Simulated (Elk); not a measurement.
# Collinear magnetic orders of TiAg with Elk, part 2 of 3

Wanted: the moments of TiAg and the energy of each order that was tried.

Elk 11.2.3 (patched build); PBEsol; all-electron APW+lo, Dirac cores, scalar-relativistic bands.

So far, largest spin moment in the muffin-tin sphere (μB): step 2 (order 1, typed as ferro +) 0.437.

## Step 3: Run 2 (antiferro q=(0,0,1/2) +-)

Another pattern of signs weighs the neighbour shells otherwise.

This order needs a doubled cell of 4 atoms. Its mesh is chosen so that both cells sample the same points.

File elk.in:

```
tasks
  0

xctype
  22

rgkmax
  7.0

nempty
  12

swidth
  0.003

reducebf
  0.5

epsengy
  1e-05

maxscl
  100

lmaxi
  2

spinpol
  .true.

sppath
  './'

avec
  5.48398521366 0.00000000000 0.00000000000
  0.00000000000 5.48398521366 0.00000000000
  0.00000000000 0.00000000000 15.40882682020

atoms
  2
  'Ti.in'
  2
  0.5000000000 0.5000000000 0.2500000000   0.000000 0.000000 -0.030000
  0.5000000000 0.5000000000 0.7500000000   0.000000 0.000000 0.030000
  'Ag.in'
  2
  0.0000000000 0.0000000000 0.0000000000   0.000000 0.000000 0.000000
  0.0000000000 0.0000000000 0.5000000000   0.000000 0.000000 0.000000

ngridk
  8 8 4
```

Started as:

```bash
$ OMP_NUM_THREADS=4 elk
```

Numbers of over 12 decimals in the logs are rounded to 6 here.

Log:

```text
┌─────────────────────────┐
│ Elk code version 11.2.3 │
└─────────────────────────┘

All units are atomic (Hartree, Bohr, etc.)

┌─────────────────────────────────────────────────┐
│ Ground-state run starting from atomic densities │
└─────────────────────────────────────────────────┘

Lattice vectors :
   5.483985214       0.000000000       0.000000000
   0.000000000       5.483985214       0.000000000
   0.000000000       0.000000000       15.40882682

Species : 1 (Ti)
 parameters loaded from : Ti.in
 name : titanium
 nuclear charge    :   -22.00000000
 electronic charge :    22.00000000
 atomic mass :    87256.20317
 muffin-tin radius :    2.400000000
 number of radial points in muffin-tin :    993
 inner part over the whole radius :   0.9985722337E-02
 number on inner part of muffin-tin    :    699
 approximate nuclear radius :   0.6805665174E-04
 number of mesh points to nuclear radius :    325
 atomic positions (lattice), magnetic fields (Cartesian) :
  1 :   0.00000000  0.00000000  0.00000000    0.00000000  0.00000000 -0.03000000
  2 :   0.00000000  0.00000000  0.50000000    0.00000000  0.00000000  0.03000000

Species : 2 (Ag)
 parameters loaded from : Ag.in
 name : silver
 nuclear charge    :   -47.00000000
 electronic charge :    47.00000000
 atomic mass :    196631.6998
 muffin-tin radius :    2.600000000
 number of radial points in muffin-tin :   1193
 inner part over the whole radius :   0.9869554211E-02
 number on inner part of muffin-tin    :    849
 approximate nuclear radius :   0.8648227117E-04
 number of mesh points to nuclear radius :    425
 atomic positions (lattice), magnetic fields (Cartesian) :
  1 :   0.50000000  0.50000000 -0.25000000    0.00000000  0.00000000  0.00000000
  2 :   0.50000000  0.50000000  0.25000000    0.00000000  0.00000000  0.00000000

Total number of atoms per unit cell :    4
Total muffin-tin volume :    263.0560249
 ratio of muffin-tin to unit cell volume :   0.5676571711

Spin treatment :
 spin-polarised
 global magnetic field (Cartesian) :    0.000000000       0.000000000       0.000000000
 collinear magnetisation in z-direction

Number of Bravais lattice symmetries :   16
Number of crystal symmetries         :   32
Crystal has inversion symmetry
Real symmetric eigensolver will be used

k-point grid :      8     8     4
k-point offset :    0.000000000       0.000000000       0.000000000
k-point set is reduced with full crystal symmetry group
Total number of k-points :       45

Muffin-tin radius times maximum |G+k| :    7.000000000
 using average radius
Maximum |G+k| for APW functions       :    2.800000000
Maximum (1/2)|G+k|²                   :    3.920000000
Maximum |G| for potential and density :    12.00000000
Constant for pseudocharge density :    8
 order of it for each species :   15  15
 order of it for pair densities of each species (exact exchange by exxq0 0: 15) :    9  11
Radial integration step length :    1

G-vector grid sizes :     21    21    60
Number of G-vectors :    13551

Maximum angular momentum used for
 APW functions            :    8
 outer part of muffin-tin :    6
 inner part of muffin-tin :    2

Number of empty states         :     48
Total number of valence states :    160
Total number of core states    :     76

Third-order local-orbitals added for an l without core states : T
Total number of local-orbitals :     72

Exchange-correlation functional :     22     0     0
 PBEsol, Phys. Rev. Lett. 100, 136406 (2008)
 gradient requirement :    1
 generalised gradient approximation (GGA)

Smearing type :    3
 Fermi-Dirac
Smearing width :   0.3000000000E-02
Effective electronic temperature (K) :    947.3250744

Mixing type :    3
 Broyden mixing, J. Phys. A: Math. Gen. 17, L317 (1984)

Kohn-Sham potential initialised from atomic data

┌──────────────────────────────┐
│ Self-consistent loop started │
└──────────────────────────────┘

┌─────────────────┐
│ Loop number : 1 │
└─────────────────┘

Energies :
 Fermi                       :     0.172820
 sum of occupied eigenvalues :     -7363.9406205591
 electron kinetic            :      12820.567735483
 core electron kinetic       :      12310.515383578
 Coulomb                     :     -24780.980918908
 Coulomb potential           :     -19733.396607636
 nuclear-nuclear             :     -1501.9436225287
 electron-nuclear            :     -26870.296114508
 Hartree                     :      3591.2588181292
 Madelung                    :     -14914.282615090
 xc potential                :     -451.04135212598
 xc effective B-field        :    -0.39539570702912E-01
 external B-field            :      0.000000
 exchange                    :     -366.92107619439
 correlation                 :     -7.873121
 electron entropic           :    -0.37647024600972E-02
 total energy                :     -12335.211145000
 (external B-field energy excluded from total)

Density of states at Fermi energy :    129.6009847
 (states/Hartree/unit cell)

Estimated indirect band gap :   0.6690706937E-03
 from k-point 6 to k-point 43
Estimated direct band gap   :   0.4342117058E-02
 at k-point 11

Charges :
 core                        :    76.00000000
 valence                     :    62.00000000
 interstitial                :    5.918898902
 muffin-tins (core leakage)
  species : 1 (Ti)
   atom 1                    :    20.67934007     ( -0.2204005671E-06)
   atom 2                    :    20.67934007     ( -0.2204005671E-06)
  species : 2 (Ag)
   atom 1                    :    45.36121048     ( -0.3321877671E-06)
   atom 2                    :    45.36121048     ( -0.3321877671E-06)
 total in muffin-tins        :    132.0811011
 total calculated charge     :    138.0017662
 total charge                :    138.0000000
 error                       :   0.1766176726E-02

Moments :
 interstitial                :  -0.3771562127E-17
 muffin-tins
  species : 1 (Ti)
   atom 1                    :   0.9891659842
   atom 2                    :  -0.9891659842
  species : 2 (Ag)
   atom 1                    :  -0.1673904392E-21
   atom 2                    :  -0.1673904392E-21
 total in muffin-tins        :   0.4440888751E-15
 total moment                :   0.4403173129E-15

[... earlier loops left out ...]

┌──────────────────┐
│ Loop number : 25 │
└──────────────────┘

Energies :
 Fermi                       :     0.270437
 sum of occupied eigenvalues :     -7360.8050900949
 electron kinetic            :      12841.981675715
 core electron kinetic       :      12310.778310541
 Coulomb                     :     -24801.041752811
 Coulomb potential           :     -19708.780338730
 nuclear-nuclear             :     -1501.9436225287
 electron-nuclear            :     -26935.402623683
 Hartree                     :      3636.3044934011
 Madelung                    :     -14946.651583446
 xc potential                :     -493.99415883604
 xc effective B-field        :    -0.12268294732618E-01
 external B-field            :      0.000000
 exchange                    :     -368.35060587749
 correlation                 :     -7.890084
 electron entropic           :    -0.38718975859942E-02
 total energy                :     -12335.304639080
 (external B-field energy excluded from total)

Density of states at Fermi energy :    129.0172010
 (states/Hartree/unit cell)

Estimated indirect band gap :   0.7316717948E-03
 from k-point 5 to k-point 3
Estimated direct band gap   :   0.1293492923E-02
 at k-point 5

Charges :
 core                        :    76.00000000
 valence                     :    62.00000000
 interstitial                :    5.255096066
 muffin-tins (core leakage)
  species : 1 (Ti)
   atom 1                    :    20.24746141     ( -0.2204206790E-06)
   atom 2                    :    20.24746141     ( -0.2204206790E-06)
  species : 2 (Ag)
   atom 1                    :    46.12499056     ( -0.3322784821E-06)
   atom 2                    :    46.12499056     ( -0.3322784821E-06)
 total in muffin-tins        :    132.7449039
 total calculated charge     :    138.0017292
 total charge                :    138.0000000
 error                       :   0.1729178099E-02

Moments :
 interstitial                :   0.2477272255E-16
 muffin-tins
  species : 1 (Ti)
   atom 1                    :   0.4491329236
   atom 2                    :  -0.4491329236
  species : 2 (Ag)
   atom 1                    :   0.9714728509E-22
   atom 2                    :   0.9714728509E-22
 total in muffin-tins        :   0.1942945702E-21
 total moment                :   0.2477291685E-16

┌──────────────────────────────┐
│ Self-consistent loop stopped │
└──────────────────────────────┘

Wrote STATE.OUT
```

It took 4.1 min on 4 threads of Arm Neoverse V1, shared host; peak memory 0.52 GiB; 16 min of CPU time.

Spin moment in the muffin-tin sphere by atom:

```tsv
atom	spin moment in the muffin-tin sphere (μB)
Ti1	0.449
Ti2	-0.449
Ag3	0.000
Ag4	0.000
```

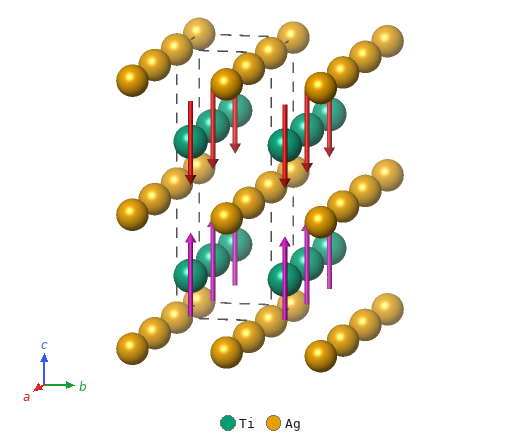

Spin moment in the muffin-tin sphere as arrows, the longest 0.449 μB. Up and down stand for the sign. Arrows give size and sign along the axis of quantisation, drawn up and down the page. The two directions have two colours. 3×2×1 cells are drawn. Some periodic images of atoms are drawn too.

This step gave:

| Item | Value |
| --- | --- |
| density of states at the Fermi level | 4.741 states/eV/cell |
| moment between the spheres | 0 μB |
| magnetization | 0 μB |
| final state | antiferromagnetic |

It lies 1.43 meV a seeded atom under the first start, and its largest moment is 0.449 μB against 0.437 μB.

## Step 4: Start 3: antiferro q=(1/2,1/2,0) +-

Reversing part of the moments tests the sign of the couplings between them.

This order needs a doubled cell of 4 atoms. Its mesh is chosen so that both cells sample the same points.

File elk.in:

```
tasks
  0

xctype
  22

rgkmax
  7.0

nempty
  12

swidth
  0.003

reducebf
  0.5

epsengy
  1e-05

maxscl
  100

lmaxi
  2

spinpol
  .true.

sppath
  './'

avec
  10.96797042733 0.00000000000 0.00000000000
  5.48398521366 5.48398521366 0.00000000000
  0.00000000000 0.00000000000 7.70441341010

atoms
  2
  'Ti.in'
  2
  0.0000000000 0.5000000000 0.5000000000   0.000000 0.000000 -0.030000
  0.5000000000 0.5000000000 0.5000000000   0.000000 0.000000 0.030000
  'Ag.in'
  2
  0.0000000000 0.0000000000 0.0000000000   0.000000 0.000000 0.000000
  0.5000000000 0.0000000000 0.0000000000   0.000000 0.000000 0.000000

ngridk
  4 8 8
```

Started as:

```bash
$ OMP_NUM_THREADS=4 elk
```

Log:

```text
Info(gndstate): no moment of its own; a second start begins; STATE.OUT holds the state before
Info(gndstate): the second start gave no lower state; one of another order, or behind a
 stronger field, isn't excluded

--- INFO.OUT ---
┌─────────────────────────┐
│ Elk code version 11.2.3 │
└─────────────────────────┘

All units are atomic (Hartree, Bohr, etc.)

┌─────────────────────────────────────────────────┐
│ Ground-state run starting from atomic densities │
└─────────────────────────────────────────────────┘

Lattice vectors :
[...]
total charge                :    138.0000000
 error                       :   0.7246514259E-03

Moments :
 interstitial                :   0.4104469467E-21
 muffin-tins
  species : 1 (Ti)
   atom 1                    :   0.3832626302E-04
   atom 2                    :  -0.3832626302E-04
  species : 2 (Ag)
   atom 1                    :   0.5115837749E-24
   atom 2                    :   0.5115837749E-24
 total in muffin-tins        :   0.1023167550E-23
 total moment                :   0.4114701143E-21

┌──────────────────────────────┐
│ Self-consistent loop stopped │
└──────────────────────────────┘

Wrote STATE.OUT

[key lines of the parts left out:]
total energy                :     -12335.304372317
```

The job ended after 6.4 min (4 threads; peak memory 0.52 GiB).

The moments died away, and this build then starts once more from a stronger push, within the same count of loops. That gave no lower state.

The spin moment in the muffin-tin sphere vanishes on all atoms.

Numbers from this step:

```
final state : non-magnetic
```

It lies 2.20 meV a seeded atom over the first start.

## Step 5: Start 4: antiferro q=(1/2,1/2,1/2) +-

Reversing part of the moments tests the sign of the couplings between them.

This order needs a doubled cell of 4 atoms. Its mesh is chosen so that both cells sample the same points.

Changes to elk.in since step 4:

```diff
@@ -36,3 +36,3 @@
   5.48398521366 5.48398521366 0.00000000000
-  0.00000000000 0.00000000000 7.70441341010
+  5.48398521366 0.00000000000 7.70441341010
 
@@ -42,4 +42,4 @@
   2
-  0.0000000000 0.5000000000 0.5000000000   0.000000 0.000000 -0.030000
-  0.5000000000 0.5000000000 0.5000000000   0.000000 0.000000 0.030000
+  0.7500000000 0.5000000000 0.5000000000   0.000000 0.000000 -0.030000
+  0.2500000000 0.5000000000 0.5000000000   0.000000 0.000000 0.030000
   'Ag.in'
```

Started as:

```bash
$ OMP_NUM_THREADS=4 elk
```

Log:

```text
Info(gndstate): no moment of its own; a second start begins; STATE.OUT holds the state before
Info(gndstate): the second start gave no lower state; one of another order, or behind a
 stronger field, isn't excluded

--- INFO.OUT ---
┌─────────────────────────┐
│ Elk code version 11.2.3 │
└─────────────────────────┘

All units are atomic (Hartree, Bohr, etc.)

┌─────────────────────────────────────────────────┐
│ Ground-state run starting from atomic densities │
└─────────────────────────────────────────────────┘

Lattice vectors :
[...]
total charge                :    138.0000000
 error                       :   0.1009113316E-02

Moments :
 interstitial                :  -0.1523364713E-20
 muffin-tins
  species : 1 (Ti)
   atom 1                    :  -0.5476481007E-04
   atom 2                    :   0.5476481007E-04
  species : 2 (Ag)
   atom 1                    :  -0.3569889543E-27
   atom 2                    :  -0.3569889543E-27
 total in muffin-tins        :  -0.7139779086E-27
 total moment                :  -0.1523365427E-20

┌──────────────────────────────┐
│ Self-consistent loop stopped │
└──────────────────────────────┘

Wrote STATE.OUT

[key lines of the parts left out:]
total energy                :     -12335.304371019
```

It took 5.5 min on 4 threads; peak memory 0.52 GiB; 21 min of CPU time.

The moments died away, and this build then starts once more from a stronger push, within the same count of loops. That gave no lower state.

Read from the output:

```
final state : non-magnetic
```

It lies 2.22 meV a seeded atom over the first start.

## Step 6: Start 5: no spin polarisation

A run without seeds gives the energy of the state without moments.

File elk.in:

```
tasks
  0

xctype
  22

rgkmax
  7.0

nempty
  12

swidth
  0.003

epsengy
  1e-05

maxscl
  100

lmaxi
  2

sppath
  './'

avec
  5.48398521366 0.00000000000 0.00000000000
  0.00000000000 5.48398521366 0.00000000000
  0.00000000000 0.00000000000 7.70441341010

atoms
  2
  'Ti.in'
  1
  0.5000000000 0.5000000000 0.5000000000   0.000000 0.000000 0.000000
  'Ag.in'
  1
  0.0000000000 0.0000000000 0.0000000000   0.000000 0.000000 0.000000

ngridk
  8 8 8
```

Started as:

```bash
$ OMP_NUM_THREADS=4 elk
```

Log:

```text
┌─────────────────────────┐
│ Elk code version 11.2.3 │
└─────────────────────────┘

All units are atomic (Hartree, Bohr, etc.)

┌─────────────────────────────────────────────────┐
│ Ground-state run starting from atomic densities │
└─────────────────────────────────────────────────┘

Lattice vectors :
   5.483985214       0.000000000       0.000000000
   0.000000000       5.483985214       0.000000000
   0.000000000       0.000000000       7.704413410

Species : 1 (Ti)
 muffin-tin radius :    2.400000000
[...]
Charges :
 core                        :    38.00000000
 valence                     :    31.00000000
 interstitial                :    2.627072419
 muffin-tins (core leakage)
  species : 1 (Ti)
   atom 1                    :    20.24920256     ( -0.2204206506E-06)
  species : 2 (Ag)
   atom 1                    :    46.12372502     ( -0.3322787627E-06)
 total in muffin-tins        :    66.37292758
 total calculated charge     :    69.00091789
 total charge                :    69.00000000
 error                       :   0.9178897506E-03

┌──────────────────────────────┐
│ Self-consistent loop stopped │
└──────────────────────────────┘

Wrote STATE.OUT

[key lines of the parts left out:]
total energy                :     -6167.6521787978
```

Elapsed: 10 s, on 4 threads; peak memory 0.09 GiB; 36 s of CPU time.

This step gave:

| Item | Value |
| --- | --- |
| density of states at the Fermi level | 2.927 states/eV/cell |
| final state | non-magnetic (no spin polarisation) |

It lies 2.40 meV a seeded atom over the first start.

## Step 7: An attempt with other settings

An input with a fault is tried, to see how the program answers.

File elk.in:

```
tasks
  0

xctype
  22

rgkmax
  7.0

nempty
  12

swidth
  0.003

reducebf
  0.5

epsengy
  1e-05

maxscl
  100

lmaxi
  2

spinpol
  .true.

sppath
  './'

avec
  5.48398521366 0.00000000000 0.00000000000
  0.00000000000 5.48398521366 0.00000000000
  0.00000000000 0.00000000000 7.70441341010

atoms
  2
  'Ti.in'
  1
  0.5000000000 0.5000000000 0.5000000000   0.000000 0.000000 -0.030000
  'Ag.in'
  1
  0.0000000000 0.0000000000 0.0000000000   0.000000 0.000000 0.000000

ngridk
  0 0 0
```

Started as:

```bash
$ OMP_NUM_THREADS=4 elk
```

Log:

```text
┌─────────────────────────────────┐
│ Elk code version 11.2.3 started │
└─────────────────────────────────┘

Error(readinput): invalid ngridk : 0 0 0
```

The job ended after 0.01 s (4 threads; peak memory 0.05 GiB).

The program refused the input before any cycle.

The program's message: “Error(readinput): invalid ngridk : 0 0 0”

The fault put into the input: a mesh of zeros.

Each count of the mesh must be at least 1.

## Step 8: The states side by side

These are free energies at a smearing of 0.0816 eV, so its entropy term is in the differences. They are divided by the number of seeded atoms, so that cells of unlike size compare. Wavevectors q in the names are fractions of the reciprocal vectors of the first run's cell.

Orders:

```tsv
start	final state	typed order kept	energy over the lowest (meV a seeded atom)	largest sphere moment (μB)	net moment (μB a primitive cell)	DOS at the Fermi level (states/eV a primitive cell)	mesh matched	CPU time (s)
ferro +	ferromagnetic	yes	1.426	0.4373	0.5844	2.429	yes	298.1
antiferro q=(0,0,1/2) +-	antiferromagnetic	yes	0	0.4491	0	2.371	yes	937.4
antiferro q=(1/2,1/2,0) +-	non-magnetic	no	3.63	0	0	2.926	yes	1442
antiferro q=(1/2,1/2,1/2) +-	non-magnetic	no	3.647	5.48e-5	0	2.926	yes	1269
no spin polarisation	non-magnetic	-	3.83	0	0	2.927	yes	36.27
```

(Part 2 of 3 ends here.)

[Logs and program files are shortened in this print: banners, set-up blocks, solver, clock and traceback lines can be left out without a mark of their own.]

[Logs are printed without paths, hosts, clocks, repeated set-up lines and the standing remarks that a program may print on its own settings, such as how far it seeks lower states.]

[Hosts, paths, dates, database ids (printed as entryN), source tags and the programs' standing remarks are cut or masked in the printed files.]

[Where a cell is said to come from a database of computed structures, the database is the Materials Project.]
